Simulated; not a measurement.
# Atomic motion in the optical modes of PdTe

PdTe in the hexagonal space group P6₃/mmc. The arrows show how the atoms move in three of the vibrations at the zone centre; half a period later all arrows turn round. Modes computed with r²SCAN by linear response (a plane-wave cutoff of 500 eV and 15 × 15 × 10 k-points), at the computed lattice constants.

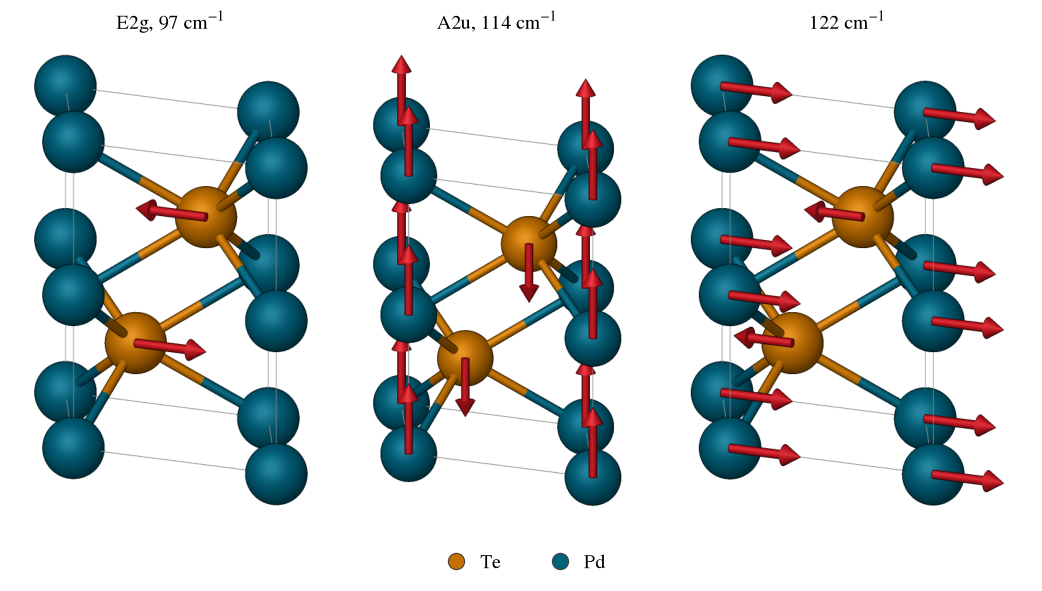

- The E2g mode at 97 cm⁻¹ is twofold, so the motion can also point elsewhere; in it the Pd atoms stay at rest and the Te atoms move.
- The A2u mode at 114 cm⁻¹: Pd has 55 % of the kinetic energy.
- The mode at 122 cm⁻¹ is twofold, so the motion can also point elsewhere; in it Pd has 55 % of the kinetic energy.

Cost of the run (DFPT phonons, r2SCAN, TePd, 4 atoms, k-mesh 15×15×10, cutoff 500 eV): 23 min of wall time on 4 threads of Arm Neoverse V1, shared host.
